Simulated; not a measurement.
# V_O (site 1) in AlPO4 (P3_121), charge +2, part 2 of 2

Aim: the structure, spin and electronic states of V_O (site 1) in AlPO4 (P3_121) with charge +2. The model is a cell of 72 host atoms with 1 O taken out.

Plane-wave PAW DFT, PBEsol; relaxation and single points of a defect supercell at fixed charge in a uniform background.

So far: Starting point; Geometry, PBEsol.

## (2) Geometry, PBEsol (continued)

Level of this step: plane-wave PAW DFT, PBEsol; relaxation of all atoms of a defect supercell at fixed charge in a uniform background.

The steps of the relaxation:

```csv
step,energy less that of the first step (eV),largest force component (eV/Å)
1,0.0000,5.0531
2,-2.0936,3.4039
3,-4.2135,1.9611
4,-5.0399,2.5472
5,-5.5359,1.4585
6,-5.8812,0.4254
7,-6.0408,0.5984
8,-6.2129,0.5679
9,-6.4118,0.5728
10,-6.5502,0.3957
11,-6.6378,0.6024
12,-6.6657,0.3184
13,-6.6928,0.0954
14,-6.6973,0.0336
15,-6.6984,0.0295
16,-6.6985,0.0087
```

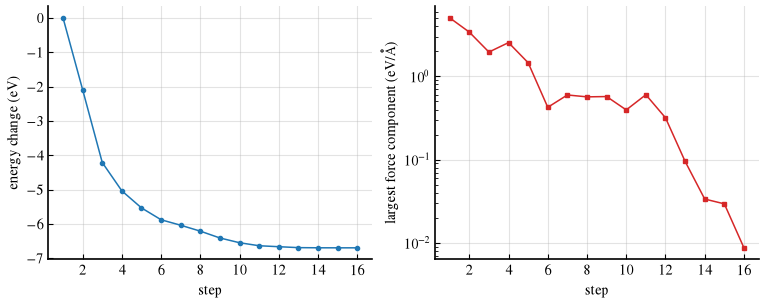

Energy and largest force along the relaxation.

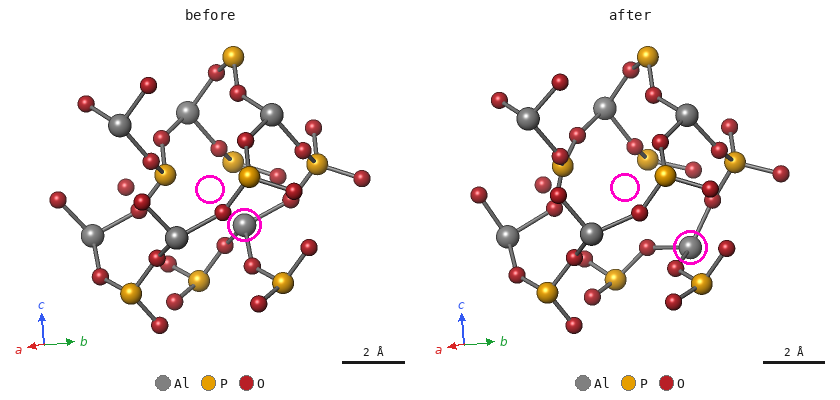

Before and after: the atoms that start within 5 Å of the centre. Al18, which moves most, is ringed if it is among them. A ring with no atom in it marks the empty centre. Bonds to atoms that aren't drawn are left out.

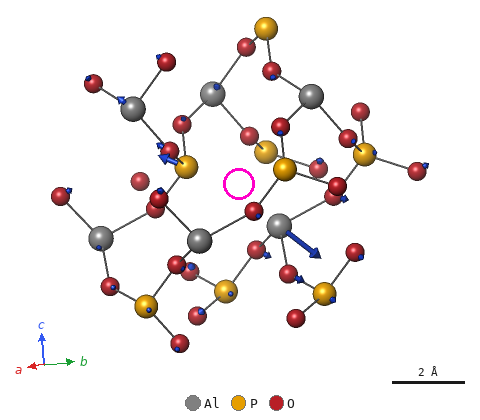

Displacements in the relaxation from the typed sites near the centre, scaled, the mean shift taken out; the longest in the cell stands for 1.38 Å. A ring marks the centre wherever it is empty. Bonds to atoms that aren't drawn are left out.

The atoms that moved most (Å, from the sites as typed, ahead of the random displacement, the mean shift of all atoms taken out):

```csv
atom,dx,dy,dz,length
Al18,-0.822,0.663,-0.882,1.376
P6,0.154,-0.557,0.278,0.641
O24,0.235,-0.134,0.194,0.333
O28,-0.171,0.219,-0.160,0.321
O68,0.167,-0.264,-0.038,0.315
Al37,0.158,-0.175,0.205,0.312
O64,0.227,-0.057,0.189,0.301
O32,0.101,0.226,-0.132,0.281
```

The largest force component ends at 0.0087 eV/Å, within the tolerance of 0.02 eV/Å. The energy fell by 6.70 eV, counted from the randomly displaced start.

Neighbours of the ideal centre at the end:

```csv
atom,distance (Å)
P6,2.169
O12,2.503
O17,2.595
O9,2.665
O15,2.992
O30,3.073
Al18,3.122
O28,3.153
```

## (3) Single point

The relaxed structure is kept and the sampling changed to a 2×2×2 shifted mesh. This run also reports how far each state near the gap is spread.

The sampling is now a 2×2×2 shifted mesh.

Input file qp2.point/input.yaml:

```yaml
crystal:
  checkpoint: "../qp2.relax.run"
  host: checkpoint
total_charge: 2
basis:
  ecutwfc: 420
  xc_grid: 2
hamiltonian:
  xc: pbesol
kpoints:
  mp_grid: { grid: [2, 2, 2], shift: [0.5, 0.5, 0.5] }
scf:
  occupations: { method: fermi_dirac, width: 0.01 }
  max_iter: 100
output:
  forces: true
  eigenvalues: true
  charged_corrections:
    epsilon: [2.41, 2.41, 2.45]
    static_epsilon: 4.71
    defect_position: [0.29277, 0.421418, 0.449534]
  eigenstates: { localisation: true }
  populations: true
  band_densities: [{ bands: [v1, v1] }, { bands: [c1, c1] }]
  write_density: true
  write_potential: true
  volumetric_format: npy
checkpoint:
  read: "../qp2.relax.run"
  write: "../qp2.point.run"
  compress: false
  write_wavefunctions: false
  write_every: 100000
```

The run is started by

```bash
> dft run input.yaml --threads 4 --pin off --max-ram 7536MiB --backend cpu --events-out ev --progress --plain --runs-dir out
```

Numbers of over 12 decimals in the logs are rounded to 6 here.

The program printed:

```text
[...]
crystal.checkpoint: the structure is that of <dir>, a `relax` run, at its step 16: its result, under pbesol at a charge of 2 e; 71 atoms read, 0 with a starting moment; crystal.structure_sha256 for this input is
[...]
Crystal: 71 atoms, lattice volume = 946.487 Å³
Basis set: ecut = 420 eV, 18493 PW (Γ), exchange–correlation on 144×144×150 points (8 copies of the dense FFT grid, shifted against one another)
Bands: 259, of which v1, the nominal top of the filled ones, is band 188 counted from 1 (187 counted from 0)
Symmetry: 1 space group operations
[...]
k-points: 4 of 8 (time reversal used)
[...]
Stability of the state it starts from, as read at its close in the unpolarized treatment: not read negative (Ritz values of 1 − χ₀K, real part plus size of imaginary part, from 1.0 to 1.3, by its mixing steps under no symmetry)
[...]
iter 1 solved again at ethr=5.04e-7 eV; its pass at ethr=3.10e-3 eV (dr2=1.90e-3 eV) is discarded
[...]
SCF iter   5: F=-41610.170132 eV  HF=-41610.170132 eV  |F-HF|=8.14e-9  |Δ(HF+E_count)|=   6.93e-8  Δρ=2.02e-6  dr2=3.34e-8  ethr=2.66e-11  ⟨swp⟩=13.8  Hψ=7424  notcnv=0
SCF 1 converged in 5 iterations: F = -41610.170132 eV  dr2 = 3.34e-8
[...]
SCF converged after 5 iterations
Free energy (F): -41610.170132 eV
[...]
Internal energy: -41610.170132 eV  (E = F + TS)
E sigma→0 (E₀):  -41610.170132 eV
Fermi energy:    3.771302 eV
[...]
--- Forces (eV/Å), atoms counted from 1 ---
  atom   1  Al    -0.00137446    -0.00143340    -0.00127268
  atom   2  Al    -0.00287337    -0.00173287    -0.00009222
  [... 3 atoms left out ...]
  atom   6  P      0.00814331    -0.00313850    -0.00096590
  [... 2 atoms left out ...]
  atom   9  O     -0.00217116    -0.00241532    -0.00127368
  [... 2 atoms left out ...]
  atom  12  O     -0.00067279     0.00185148     0.00141212
  [... 2 atoms left out ...]
  atom  15  O     -0.00901597     0.00786681     0.00258348
  [... 1 atom left out ...]
  atom  17  O      0.00002137     0.00071518     0.00001871
  atom  18  Al    -0.00078866    -0.00365511     0.00116031
  [... 9 atoms left out ...]
  atom  28  O      0.00639750     0.00397547     0.00018735
  [... 1 atom left out ...]
  atom  30  O      0.00067540     0.00218665     0.00115394
  atom  31  O      0.00432366    -0.00147099    -0.00229574
  [... 13 atoms left out ...]
  atom  45  O      0.00063422    -0.00306044     0.00102093
  [... 26 atoms left out ...]
  max |Σ_I F_I| component: 1.30e-4 eV/Å
--- Charged-cell corrections in eV (Makov–Payne, q = +2.000 e, ε = [2.410, 2.410, 2.450] of the electrons, 4.710 with the ions) ---
[...]
E_corr1          = +3.429954  (monopole, q²α_M/2ε̄L, of the cell on which ε is isotropic)
  F Makov-Payne    = n/a  (the rows are of the electrons' constant alone; dft place-levels tells what screens the charge)
[...]
--- Band table (eV) ---
[...]
[... further k-points left out ...]
--- Löwdin populations: 71 sites ---
  site symbol       q [e]
     0     Al      1.5828
     1     Al      1.5728
  [... 3 atoms left out ...]
     5      P      2.8041
  [... 2 atoms left out ...]
     8      O      6.6568
  [... 2 atoms left out ...]
    11      O      6.6528
  [... 2 atoms left out ...]
    14      O      6.7808
  [... 1 atom left out ...]
    16      O      6.6611
    17     Al      1.5956
  [... 9 atoms left out ...]
    27      O      6.7724
  [... 1 atom left out ...]
    29      O      6.7855
    30      O      6.7857
  [... 13 atoms left out ...]
    44      O      6.7783
  [... 26 atoms left out ...]
  spilling = 0.014600 (of n_electrons = 376.000000)
--- Band densities, each state counted as filled ---
  window                                       electrons  max residual (eV)  cut levels
  bands: [v1, v1]                               2.000000             2.5e-9           0
  bands: [c1, c1]                               2.000000             6.7e-5           0
```

Run time: 59 s. Hardware: 4 threads of Arm Neoverse V2, shared host; peak memory 4.3 GiB.

In the SCF lines HF is the Harris–Foulkes energy and dr2 the Hartree energy of the density residual, in eV; the loop may stop once dr2 is under the threshold and the program's other checks hold. Hψ counts applications of the Hamiltonian.

Under PBEsol at a 2×2×2 shifted mesh the largest force component on this structure is 0.01 eV/Å.

States next to the filling edge at the first k-point, on the run's own zero (eigenstates.tsv). The participation number counts the atoms that a state is spread over, of 71; bands count from 0.

```csv
spin,band,energy (eV),occupation,participation,largest share on,share
both,182,1.883,2.00,27.2,O50,0.07
both,183,1.913,2.00,25.0,O16,0.08
both,184,1.968,2.00,24.5,O14,0.08
both,185,2.001,2.00,19.0,O71,0.12
both,186,2.036,2.00,27.3,O71,0.07
both,187,2.059,2.00,21.5,O52,0.11
both,188,5.487,0.00,3.8,P6,0.45
both,189,5.969,0.00,3.4,P6,0.49
both,190,8.212,0.00,32.4,O24,0.09
both,191,8.849,0.00,53.9,O53,0.04
both,192,9.174,0.00,51.0,O51,0.04
```

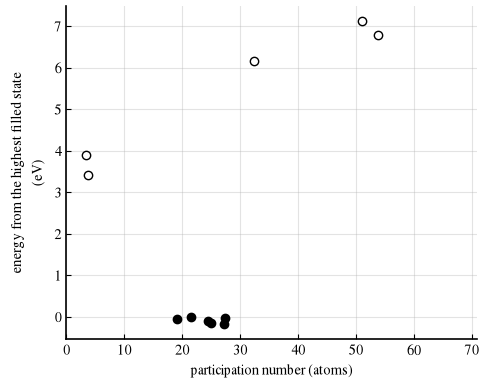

States next to the filling edge at the first k-point: energy against spread. Filled marks are occupied, open marks empty.

Under PBEsol at the first k-point of a 2×2×2 shifted mesh, the highest filled state is spread over 22 of 71 atoms, and the lowest empty one, 3.43 eV above it, is spread over 4 of 71 atoms.

Valence electrons by atom (Löwdin), nearest atoms first, with the excess over far atoms of the same element, which can also hold differences between inequivalent host sites (the log counts sites from 0):

```csv
atom,distance from the centre (Å),electrons,excess
P6,2.17,2.804,0.032
O12,2.50,6.653,-0.123
O17,2.59,6.661,-0.115
O9,2.66,6.657,-0.119
O15,2.99,6.781,0.005
O30,3.07,6.785,0.010
Al18,3.12,1.596,0.002
O28,3.15,6.772,-0.003
```

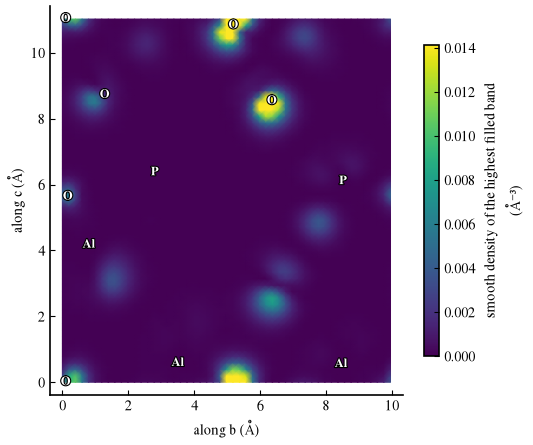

Smooth density of the highest filled band in the bc plane at fractional x = 0.293, through the centre, with atoms of Al and P and O within 0.45 Å of it.

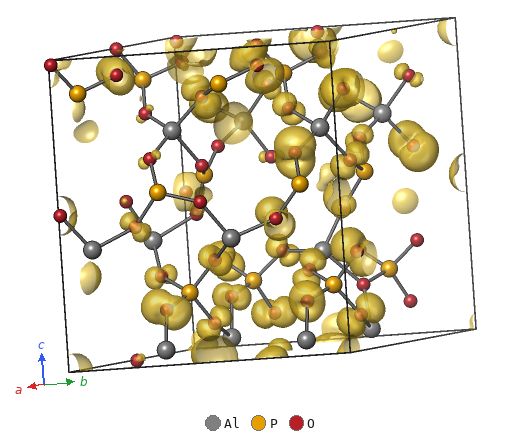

Surface of smooth density of the highest filled band = 0.0095 Å⁻³, which holds about 70 % of the integral of its size. Bonds to atoms that aren't drawn are left out.

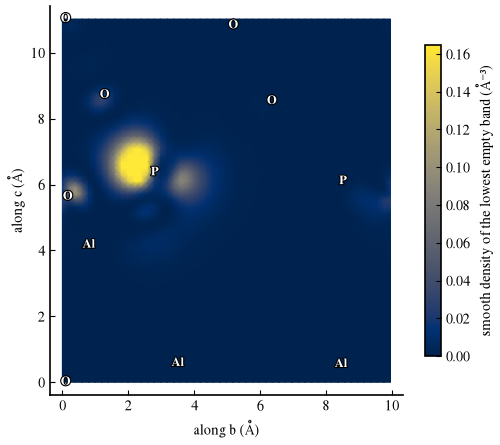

Smooth density of the lowest empty band in the bc plane at fractional x = 0.293, through the centre, with atoms of Al and P and O within 0.45 Å of it.

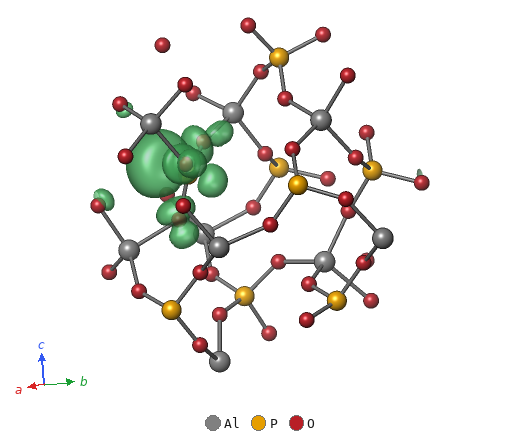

Surface of smooth density of the lowest empty band = 0.04 Å⁻³, which holds about 70 % of the integral of its size. Atoms within 5.5 Å of the centre are drawn. Bonds to atoms that aren't drawn are left out.

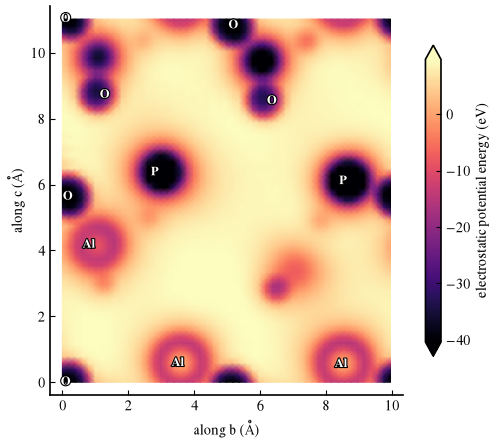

Electrostatic potential energy in the bc plane at fractional x = 0.293, through the centre, with atoms of Al and P and O within 0.45 Å of it. With pseudopotentials it is smooth inside the atoms' cores, unlike the true potential.

## (4) Results

```
charge                                                                 : +2
total moment                                                           : none, the run has no spin polarisation
energy gained in the first finished relaxation of this state as set up : 6.70 eV, from the randomly displaced start
largest displacement from the ideal sites                              : 1.38 Å
atoms nearest to the centre                                            : P 2.17, O 2.50, O 2.59, O 2.66, O 2.99, O 3.07, Al 3.12 Å
highest filled state at the first k-point                              : spread over 22 of 71 atoms
lowest empty state at the first k-point                                : 3.43 eV above it, spread over 4 of 71 atoms
```

At charge +2 the cell relaxes by 6.70 eV from its start (a figure that depends in part on that start) in its first finished relaxation; after the last one (PBEsol) atoms stand up to 1.38 Å from the ideal sites; at the first k-point the highest filled state is spread over 22 of 71 atoms and the lowest empty one lies 3.43 eV above it. The energy fell by 6.699 eV from the randomly displaced start; against the sites as typed, Al18 ends farthest off, by 1.38 Å, once the mean shift is taken out. Atoms in the farther half of the cell moved by 0.11 Å (median): the host may distort by itself, the coarse k-points may move its atoms, or the cell is too small for the defect's strain, so these moves and energies may not be those of an isolated defect. Limits: PBEsol makes the gap too small and tends to spread out bound carriers.

[Logs are printed without paths, hosts, clocks, repeated set-up lines and the standing remarks that a program may print on its own settings, such as how far it seeks lower states.]

[Hosts, paths, dates, database ids (printed as entryN), source tags and the programs' standing remarks are cut or masked in the printed files.]

[A defect's name tells the site on which it was built; relaxed atoms can leave that site.]

[For some hosts the program warned that the k-mesh of the response run may be too coarse for force constants and the static dielectric constant; such warnings are not shown here.]
